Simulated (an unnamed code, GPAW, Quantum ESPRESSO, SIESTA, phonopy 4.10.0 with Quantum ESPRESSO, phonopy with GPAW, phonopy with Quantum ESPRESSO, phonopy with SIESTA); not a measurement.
# BaZrO3 (Pm-3m): frozen phonons in the unit cell

Aim: the zone-centre modes of BaZrO3 (Pm-3m) from the forces on displaced atoms, in more than one program.

Program: Quantum ESPRESSO 7.5. Level of theory: DFT PBE, plane waves, GBRV ultrasoft pseudopotentials (first level). Results are calculated unless marked as measured.

## Step 1: Set-up

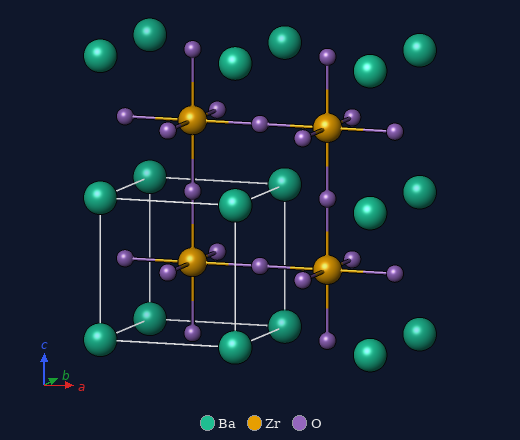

The starting structure, seen slightly off an axis (barium teal, zirconium orange, oxygen purple). 2×1×2 cells are drawn. Some periodic images of atoms are drawn too.

## Step 2: A probe with smearing

A cheap run with smearing and empty bands tells whether the crystal has a gap, which sets the smearing width and the k meshes later on.

This step: DFT PBE, scalar-relativistic, plane waves, PAW; PAW set soft_1 (unnamed code).

The input, input.yaml:

```yaml
crystal:
  lattice:
    - [4.19134, 0.0, 0.0]
    - [0.0, 4.19134, 0.0]
    - [0.0, 0.0, 4.19134]
  atoms:
    - { symbol: Ba, position: [0.0, 0.0, 0.0] }
    - { symbol: Zr, position: [0.5, 0.5, 0.5] }
    - { symbol: O, position: [0.0, 0.5, 0.5] }
    - { symbol: O, position: [0.5, 0.0, 0.5] }
    - { symbol: O, position: [0.5, 0.5, 0.0] }
kpoints:
  mp_grid: { grid: [4, 4, 4] }
hamiltonian:
  xc: pbe
  pseudopotentials: { kind: paw, paw: { folder: soft_1 } }
scf:
  occupations: { method: gaussian, width: 0.1 }
output:
  forces: true
  stress: true
  eigenvalues: true
```

Command:

```
dft run input.yaml --threads 4 --pin off --max-ram 9216MiB --backend cpu --events-out ev --progress --plain --runs-dir out
```

Numbers of over 12 decimals in the logs are rounded to 6 here.

What it wrote:

```text
Engine: dft, aarch64-unknown-linux-gnu
Pseudopotentials: kind: paw
Pseudopotential: Ba, paw, valence charge 10, recommended cutoff 420 eV (normal), soft_1/Ba.paw
Pseudopotential: Zr, paw, valence charge 12, recommended cutoff 420 eV (normal), soft_1/Zr.paw
Pseudopotential: O, paw, valence charge 6, recommended cutoff 420 eV (normal), soft_1/O.paw
Functional definition: PBE
  parameter kappa = 0.804
  parameter beta = 0.066725
  exchange = pbe_x(kappa = kappa, mu = beta*pi^2/3)
  correlation = pbe_c(beta = beta)
Crystal: 5 atoms, lattice volume = 73.631 Å³
Basis set: ecut = 420 eV, 1419 PW (Γ), exchange–correlation on 60×60×60 points (8 copies of the dense FFT grid, shifted against one another)
Bands: 25, of which v1, the nominal top of the filled ones, is band 20 counted from 1 (19 counted from 0)
Symmetry: 48 space group operations
Space group: Pm-3m (ITA 221), of the structure as read, at distance tolerance 4.2e-5 Å
[...]
--- Forces (eV/Å), atoms counted from 1 ---
  atom   1  Ba    -0.00000000     0.00000000    -0.00000000
  atom   2  Zr     0.00000000     0.00000000     0.00000000
  atom   3  O      0.00000000     0.00000000    -0.00000000
  atom   4  O      0.00000000    -0.00000000    -0.00000000
  atom   5  O      0.00000000    -0.00000000     0.00000000
  max |Σ_I F_I| component: 6.80e-29 eV/Å
--- Stress (GPa, compression-positive) ---
        4.073553       0.000000       0.000000
        0.000000       4.073553       0.000000
        0.000000       0.000000       4.073553
  P = ⅓ Tr σ = 4.0736 GPa (40.736 kbar)
--- Band table (eV; the first three rows and the last of 10) ---
  k-point 0: bands = [... 16 lower, 8.8160, 9.6215, 9.6215, 9.6215, 13.0536, 13.0536, 13.0536, 14.5636, ... 1 higher]
  k-point 1: bands = [... 16 lower, 8.4710, 8.5693, 9.4746, 9.4746, 13.2222, 14.2368, 14.2368, 15.3998, ... 1 higher]
  k-point 2: bands = [... 16 lower, 8.0941, 8.1774, 9.3920, 9.3920, 13.4200, 15.5318, 15.5318, 16.3294, ... 1 higher]
  k-point 9: bands = [... 16 lower, 7.3214, 9.8124, 9.8124, 9.8124, 15.8839, 15.8840, 15.8840, 16.8083, ... 1 higher]
[key lines of the parts left out:]
SCF converged after 8 iterations
Free energy (F): -11844.858821 eV
Fermi energy:    11.433017 eV
```

Run time: 0.48 s. Hardware: 4 threads of Arm Neoverse V2, shared host; peak memory 0.35 GiB; 1.5 s of CPU time.

Worked out from the results:

```
pressure          : 4.074 GPa
gap on the k-mesh : 3.241 eV
volume per atom   : 14.73 Å³
```

A gap of 3.2 eV opens on this mesh, so the crystal is taken as an insulator; the start stands at 4.1 GPa.

## Step 3: Relaxing the cell, Quantum ESPRESSO PBE

A level has its own equilibrium cell, which is sought here; levels that aren't relaxed below take the first one's cell. Plane waves with GBRV ultrasoft potentials: the basis doesn't move with the atoms and converges with the cutoff.

This step: DFT PBE, plane waves, GBRV ultrasoft pseudopotentials (Quantum ESPRESSO 7.5).

The input, relax.py:

```python
import os
import numpy as np
from ase.io import read, write
from ase.calculators.espresso import Espresso, EspressoProfile
from ase.constraints import FixSymmetry
from ase.optimize import BFGS
from ase.filters import FrechetCellFilter

def calculator(label):
    return Espresso(profile=EspressoProfile(command='mpirun -n 4 pw.x -nk 4', pseudo_dir=os.path.abspath('pseudo')), directory=label,
                    pseudopotentials={'Ba': 'Ba.upf', 'Zr': 'Zr.upf', 'O': 'O.upf'}, kpts=(6, 6, 6),
                    input_data=dict(ecutwfc=61.0, ecutrho=366.0, occupations='smearing', smearing='gaussian', degauss=0.002, conv_thr=1e-10,
                                    mixing_beta=0.7, electron_maxstep=200, tprnfor=True, tstress=True))

atoms = read('POSCAR')
atoms.set_constraint(FixSymmetry(atoms, symprec=1e-3))
atoms.calc = calculator('relax')
opt = BFGS(FrechetCellFilter(atoms), trajectory='relax.traj')
if not opt.run(fmax=0.002, steps=80):
    raise RuntimeError('relaxation not converged')
print('cell', atoms.cell.cellpar().round(4), 'volume per atom', round(atoms.get_volume() / len(atoms), 4))
```

The input, POSCAR:

```
Ba Zr O 
 1.0000000000000000
     4.1913400000000003    0.0000000000000000    0.0000000000000000
     0.0000000000000000    4.1913400000000003    0.0000000000000000
     0.0000000000000000    0.0000000000000000    4.1913400000000003
 Ba  Zr  O  
   1   1   3
Direct
  0.0000000000000000  0.0000000000000000  0.0000000000000000
  0.5000000000000000  0.5000000000000000  0.5000000000000000
  0.0000000000000000  0.5000000000000000  0.5000000000000000
  0.5000000000000000  0.0000000000000000  0.5000000000000000
  0.5000000000000000  0.5000000000000000  0.0000000000000000
```

Command:

```
python relax.py
```

What it wrote:

```text
[clock times left out]
Step          Energy          fmax
BFGS:    0    -3634.093320        0.416769
BFGS:    1    -3634.100367        0.362680
BFGS:    2    -3634.123194        0.012439
BFGS:    3    -3634.123244        0.000431
cell [ 4.2312  4.2312  4.2312 90.     90.     90.    ] volume per atom 15.15
```

The steps of the relaxation:

```tsv
step	energy less that of the first step (eV)	volume (Å³)
1	0.0000	73.63
2	-0.0070	73.89
3	-0.0299	75.69
4	-0.0299	75.75
```

```tsv
conventional cell, symmetrised	before	after	change
a (Å)	4.191	4.231	+1.0 %
b (Å)	4.191	4.231	+1.0 %
c (Å)	4.191	4.231	+1.0 %
volume (Å³/atom)	14.73	15.15	+2.9 %
```

Final coordinates:

```xyz
5
Lattice="4.2312 0.0000 0.0000 0.0000 4.2312 0.0000 0.0000 0.0000 4.2312" Properties=species:S:1:pos:R:3 pbc="T T T"
Ba    0.0000    0.0000    0.0000
Zr    2.1156    2.1156    2.1156
O     0.0000    2.1156    2.1156
O     2.1156    0.0000    2.1156
O     2.1156    2.1156    0.0000
```

Worked out from the results:

```yaml
volume_per_atom: 15.15 Å³
```

The cutoff is raised for this step, since the stress converges more slowly than the forces and a low one would shrink the cell.

## Step 4: Displaced cells, Quantum ESPRESSO PBE (own cell)

At the zone centre all cells move alike, so single atoms of the unit cell are moved, by 0.01 Å along the few directions that symmetry leaves unlike.

The input, forces.py:

```python
import os
import numpy as np
from ase.io import read, write
from ase.calculators.espresso import Espresso, EspressoProfile
from glob import glob

def calculator(label):
    return Espresso(profile=EspressoProfile(command='mpirun -n 4 pw.x -nk 4', pseudo_dir=os.path.abspath('pseudo')), directory=label,
                    pseudopotentials={'Ba': 'Ba.upf', 'Zr': 'Zr.upf', 'O': 'O.upf'}, kpts=(6, 6, 6),
                    input_data=dict(ecutwfc=45.0, ecutrho=270.0, occupations='smearing', smearing='gaussian', degauss=0.002, conv_thr=1e-10,
                                    mixing_beta=0.7, electron_maxstep=200, tprnfor=True, tstress=False))

forces = []
for name in sorted(glob('POSCAR-*')):
    atoms = read(name, format='vasp')
    atoms.calc = calculator(name.replace('POSCAR', 'disp'))
    forces.append(atoms.get_forces())
    print(name, 'energy', round(atoms.get_potential_energy(), 6), 'eV  largest force', round(float(abs(forces[-1]).max()), 5), 'eV/A', flush=True)
np.save('forces.npy', np.array(forces))
```

The input, POSCAR:

```
Ba Zr O 
 1.0000000000000000
     4.2311731999999980    0.0000000000000000    0.0000000000000000
     0.0000000000000000    4.2311731999999980    0.0000000000000000
     0.0000000000000000    0.0000000000000000    4.2311731999999980
 Ba  Zr  O  
   1   1   3
Direct
  0.0000000000000000  0.0000000000000000  0.0000000000000000
  0.5000000000000000  0.5000000000000000  0.5000000000000000
  0.0000000000000000  0.5000000000000000  0.5000000000000000
  0.5000000000000000  0.0000000000000000  0.5000000000000000
  0.5000000000000000  0.5000000000000000  0.0000000000000000
```

The input, displace.py:

```python
import phonopy
from phonopy.interface.calculator import read_crystal_structure, write_supercells_with_displacements

cell, info = read_crystal_structure('POSCAR', interface_mode='vasp')
ph = phonopy.Phonopy(cell, supercell_matrix=[1, 1, 1], primitive_matrix='P')
ph.generate_displacements(distance=0.01)
write_supercells_with_displacements('vasp', ph.supercell, ph.supercells_with_displacements)
ph.save('phonopy_disp.yaml')
print(len(ph.supercells_with_displacements), 'displaced supercells of', len(ph.supercell), 'atoms')
```

Command:

```
python displace.py
python forces.py
```

What it wrote:

```text
POSCAR-001 energy -3634.094492 eV  largest force 0.03209 eV/A
POSCAR-002 energy -3634.094307 eV  largest force 0.06913 eV/A
POSCAR-003 energy -3634.094322 eV  largest force 0.07438 eV/A
```

The largest force components lie between 0.032 and 0.074 eV/Å. The forces are taken at 45 Ry, well under the cutoff of the relaxation, so they carry a larger basis error.

## Step 5: From forces to phonons, Quantum ESPRESSO PBE (own cell)

Forces over shifts give the constants, symmetry fills in the rest, and the drift of the forces is removed so that the acoustic modes vanish at Γ.

The input, phonons.py:

```python
import numpy as np
import phonopy

ph = phonopy.load('phonopy_disp.yaml', produce_fc=False, is_nac=False)
f = np.load('forces.npy')
ph.forces = f - f.mean(axis=1, keepdims=True)
ph.produce_force_constants()
ph.symmetrize_force_constants()
ph.run_qpoints([[0, 0, 0]])
print('THz', np.round(ph.qpoints.frequencies[0], 3))
ph.set_irreps([0, 0, 0], degeneracy_tolerance=0.05)
ph.show_irreps()
```

Command:

```
python phonons.py
```

What it wrote:

```text
THz [-0.    -0.     0.     2.805  2.805  2.805  5.431  5.431  5.431  5.743
  5.743  5.743 14.052 14.052 14.052]

-------------------------------
  Irreducible representations
-------------------------------
q-point: [0. 0. 0.]
Point group: m-3m
Point group at q-point: m-3m

Original rotation matrices:

     1         2         3         4         5         6
 --------  --------  --------  --------  --------  --------
  1  0  0  -1  0  0   0 -1  0   0  1  0  -1  0  0   1  0  0
  0  1  0   0 -1  0   1  0  0  -1  0  0   0 -1  0   0  1  0
  0  0  1   0  0 -1   0  0  1   0  0 -1   0  0  1   0  0 -1

     7         8         9        10        11        12
 --------  --------  --------  --------  --------  --------
  0  1  0   0 -1  0   1  0  0  -1  0  0   0 -1  0   0  1  0
 -1  0  0   1  0  0   0 -1  0   0  1  0  -1  0  0   1  0  0
  0  0  1   0  0 -1   0  0 -1   0  0  1   0  0 -1   0  0  1

    13        14        15        16        17        18
 --------  --------  --------  --------  --------  --------
 -1  0  0   1  0  0   0  1  0   0 -1  0   0  0  1   0  0 -1
  0  1  0   0 -1  0   1  0  0  -1  0  0   1  0  0  -1  0  0
  0  0 -1   0  0  1   0  0 -1   0  0  1   0  1  0   0 -1  0

    19        20        21        22        23        24
 --------  --------  --------  --------  --------  --------
  0  0  1   0  0 -1   0  0  1   0  0 -1   0  0  1   0  0 -1
  0 -1  0   0  1  0  -1  0  0   1  0  0   0  1  0   0 -1  0
  1  0  0  -1  0  0   0 -1  0   0  1  0  -1  0  0   1  0  0

    25        26        27        28        29        30
 --------  --------  --------  --------  --------  --------
  0  0 -1   0  0  1   0  0 -1   0  0  1   0  0 -1   0  0  1
  1  0  0  -1  0  0   0 -1  0   0  1  0  -1  0  0   1  0  0
  0 -1  0   0  1  0  -1  0  0   1  0  0   0  1  0   0 -1  0

    31        32        33        34        35        36
 --------  --------  --------  --------  --------  --------
  0  0 -1   0  0  1   0  1  0   0 -1  0   1  0  0  -1  0  0
[...]
37        38        39        40        41        42
 --------  --------  --------  --------  --------  --------
[...]
43        44        45        46        47        48
 --------  --------  --------  --------  --------  --------
[...]
Transformation matrix:

 1.000  0.000  0.000
 0.000  1.000  0.000
 0.000  0.000  1.000

Rotation matrices after transformation matrix:

     E         i        C4        S4       C4^2       sgh
 --------  --------  --------  --------  --------  --------
[...]
C4        S4       C4^2       sgh       C2        sgd
 --------  --------  --------  --------  --------  --------
[...]
C4^2       sgh       C2        sgd       C3        S6
 --------  --------  --------  --------  --------  --------
[...]
C2        sgd       C3        S6        C4        S4
 --------  --------  --------  --------  --------  --------
[...]
C3        S6        C2        sgd       C3        S6
 --------  --------  --------  --------  --------  --------
[...]
C4        S4        C3        S6        C4        S4
 --------  --------  --------  --------  --------  --------
[...]
0  1  0   0 -1  0   0  0  1   0  0 -1   0  0  1   0  0 -1
  1  0  0  -1  0  0   1  0  0  -1  0  0   0 -1  0   0  1  0

    C3        S6        C2        sgd       C3        S6
 --------  --------  --------  --------  --------  --------
  0 -1  0   0  1  0  -1  0  0   1  0  0   0 -1  0   0  1  0
  0  0  1   0  0 -1   0  0  1   0  0 -1   0  0 -1   0  0  1
 -1  0  0   1  0  0   0  1  0   0 -1  0   1  0  0  -1  0  0

    C2        sgd       C3        S6        C4        S4
 --------  --------  --------  --------  --------  --------
 -1  0  0   1  0  0   0  1  0   0 -1  0   1  0  0  -1  0  0
  0  0 -1   0  0  1   0  0 -1   0  0  1   0  0 -1   0  0  1
  0 -1  0   0  1  0  -1  0  0   1  0  0   0  1  0   0 -1  0

Character table:

  1 (  -0.000): T1u
    ( 3,   0.0) ( 3, 180.0) ( 1,   0.0) ( 1, 180.0) ( 1, 180.0) ( 1,   0.0)
    ( 1,   0.0) ( 1, 180.0) ( 1, 180.0) ( 1,   0.0) ( 1, 180.0) ( 1,   0.0)
    ( 1, 180.0) ( 1,   0.0) ( 1, 180.0) ( 1,   0.0) ( 0,   0.0) ( 0,   0.0)
    ( 1, 180.0) ( 1,   0.0) ( 0,   0.0) ( 0,   0.0) ( 1,   0.0) ( 1, 180.0)
    ( 0,   0.0) ( 0,   0.0) ( 1, 180.0) ( 1,   0.0) ( 0,   0.0) ( 0,   0.0)
    ( 1,   0.0) ( 1, 180.0) ( 0,   0.0) ( 0,   0.0) ( 1,   0.0) ( 1, 180.0)
    ( 0,   0.0) ( 0,   0.0) ( 1, 180.0) ( 1,   0.0) ( 0,   0.0) ( 0,   0.0)
    ( 1, 180.0) ( 1,   0.0) ( 0,   0.0) ( 0,   0.0) ( 1,   0.0) ( 1, 180.0)

  4 (   2.805): T1u
    ( 3,   0.0) ( 3, 180.0) ( 1,   0.0) ( 1, 180.0) ( 1, 180.0) ( 1,   0.0)
    ( 1,   0.0) ( 1, 180.0) ( 1, 180.0) ( 1,   0.0) ( 1, 180.0) ( 1,   0.0)
    ( 1, 180.0) ( 1,   0.0) ( 1, 180.0) ( 1,   0.0) ( 0,   0.0) ( 0,   0.0)
    ( 1, 180.0) ( 1,   0.0) ( 0,   0.0) ( 0,   0.0) ( 1,   0.0) ( 1, 180.0)
    ( 0,   0.0) ( 0,   0.0) ( 1, 180.0) ( 1,   0.0) ( 0,   0.0) ( 0,   0.0)
    ( 1,   0.0) ( 1, 180.0) ( 0,   0.0) ( 0,   0.0) ( 1,   0.0) ( 1, 180.0)
    ( 0,   0.0) ( 0,   0.0) ( 1, 180.0) ( 1,   0.0) ( 0,   0.0) ( 0,   0.0)
    ( 1, 180.0) ( 1,   0.0) ( 0,   0.0) ( 0,   0.0) ( 1,   0.0) ( 1, 180.0)

  7 (   5.431): T1u
[...]
10 (   5.743): T2u
[...]
13 (  14.052): T1u
    ( 3,   0.0) ( 3, 180.0) ( 1,   0.0) ( 1, 180.0) ( 1, 180.0) ( 1,   0.0)
    ( 1,   0.0) ( 1, 180.0) ( 1, 180.0) ( 1,   0.0) ( 1, 180.0) ( 1,   0.0)
    ( 1, 180.0) ( 1,   0.0) ( 1, 180.0) ( 1,   0.0) ( 0,   0.0) ( 0,   0.0)
    ( 1, 180.0) ( 1,   0.0) ( 0,   0.0) ( 0,   0.0) ( 1,   0.0) ( 1, 180.0)
    ( 0,   0.0) ( 0,   0.0) ( 1, 180.0) ( 1,   0.0) ( 0,   0.0) ( 0,   0.0)
    ( 1,   0.0) ( 1, 180.0) ( 0,   0.0) ( 0,   0.0) ( 1,   0.0) ( 1, 180.0)
    ( 0,   0.0) ( 0,   0.0) ( 1, 180.0) ( 1,   0.0) ( 0,   0.0) ( 0,   0.0)
    ( 1, 180.0) ( 1,   0.0) ( 0,   0.0) ( 0,   0.0) ( 1,   0.0) ( 1, 180.0)
```

Worked out from the results:

```
highest optical zone-centre mode (no LO-TO term) : 468.7 cm⁻¹
lowest optical zone-centre mode                  : 93.56 cm⁻¹
```

No LO-TO term; unit eigenvectors of the mass-weighted matrix. The modes at Γ (shares of kinetic energy by element, %):

```tsv
mode	frequency (cm⁻¹)	symmetry	Ba %	Zr %	O %
1	0.0	T1u	50	33	17
2	0.0	T1u	50	33	17
3	0.0	T1u	50	33	17
4	93.6	T1u	43	10	47
5	93.6	T1u	43	10	47
6	93.6	T1u	43	10	47
7	181.2	T1u	7	56	37
8	181.2	T1u	7	56	37
9	181.2	T1u	7	56	37
10	191.6	T2u	0	0	100
11	191.6	T2u	0	0	100
12	191.6	T2u	0	0	100
13	468.7	T1u	0	1	99
14	468.7	T1u	0	1	99
15	468.7	T1u	0	1	99
```

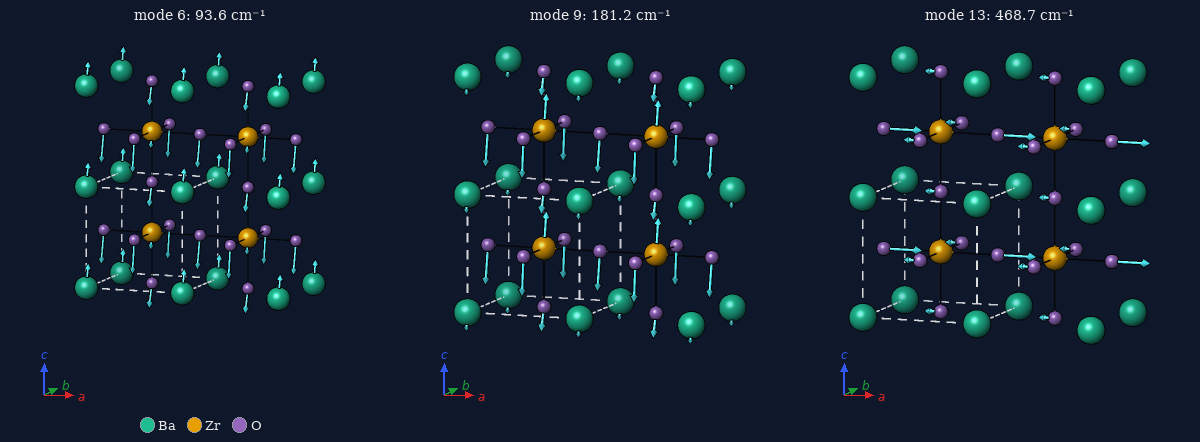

Displacement patterns of modes 6, 9 and 13 at Γ; arrows are exaggerated. 2×1×2 cells are drawn. Some periodic images of atoms are drawn too.

The lowest optical mode at Γ lies at 94 cm⁻¹.

## Step 6: Displaced cells, SIESTA PBE SZP

Strictly confined atomic orbitals (SZP) keep the basis small; forces then carry an error of the basis and a ripple from the real-space grid.

This step: DFT PBE, numerical atomic orbitals (SZP), PseudoDojo norm-conserving pseudopotentials converted to PSML (SIESTA 5.4.2).

The input, forces.py:

```python
import os
import numpy as np
from ase.io import read, write
from ase.units import Rydberg
from ase.calculators.siesta import Siesta
from ase.calculators.siesta.parameters import Species
from glob import glob

def calculator(label):
    return Siesta(label='siesta', directory=label, command='mpirun -n 4 siesta < PREFIX.fdf > PREFIX.out', xc='PBE', basis_set='SZP',
                  energy_shift=0.005 * Rydberg, mesh_cutoff=800 * Rydberg, spin='non-polarized', pseudo_path=os.path.abspath('pseudo'), symlink_pseudos=True,
                  species=[Species(symbol=e, basis_set='SZP', pseudopotential=e + '.psml') for e in ['Ba', 'Zr', 'O']],
                  fdf_arguments={'kgrid.MonkhorstPack': ['6 0 0 0.0', '0 6 0 0.0', '0 0 6 0.0'], 'SCF.DM.Tolerance': 1e-6, 'MaxSCFIterations': 200, 'SCF.MustConverge': True,
                                 'ElectronicTemperature': '0.01 eV', 'SCF.Mixer.Weight': 0.2, 'SCF.Mixer.History': 8, 'Diag.ParallelOverK': True,
                                 'Grid.CellSampling': ['0.5 0.5 0.0', '0.5 0.0 0.5', '0.0 0.5 0.5']})

forces = []
for name in sorted(glob('POSCAR-*')):
    atoms = read(name, format='vasp')
    atoms.calc = calculator(name.replace('POSCAR', 'disp'))
    forces.append(atoms.get_forces())
    print(name, 'energy', round(atoms.get_potential_energy(), 6), 'eV  largest force', round(float(abs(forces[-1]).max()), 5), 'eV/A', flush=True)
np.save('forces.npy', np.array(forces))
```

POSCAR is that of step 4.

displace.py is that of step 4.

Command:

```
python displace.py
python forces.py
```

What it wrote:

```text
POSCAR-001 energy -3496.837632 eV  largest force 0.06434 eV/A
POSCAR-002 energy -3496.837696 eV  largest force 0.05265 eV/A
POSCAR-003 energy -3496.837555 eV  largest force 0.08726 eV/A
```

Numbers from this step:

| Quantity | Value |
| --- | --- |
| net force left over, by displaced cell | 1.10e-4, 3.20e-4, 0.00148 eV/Å |

The largest force components lie between 0.053 and 0.087 eV/Å.

(Continued in part 2 of 2.)

[Host names and launcher messages were left out of these logs when they were recorded.]

[Logs are printed without paths, hosts, clocks, repeated set-up lines and the standing remarks that a program may print on its own settings, such as how far it seeks lower states.]

[Hosts, paths, dates, database ids (printed as entryN), source tags and the programs' standing remarks are cut or masked in the printed files.]
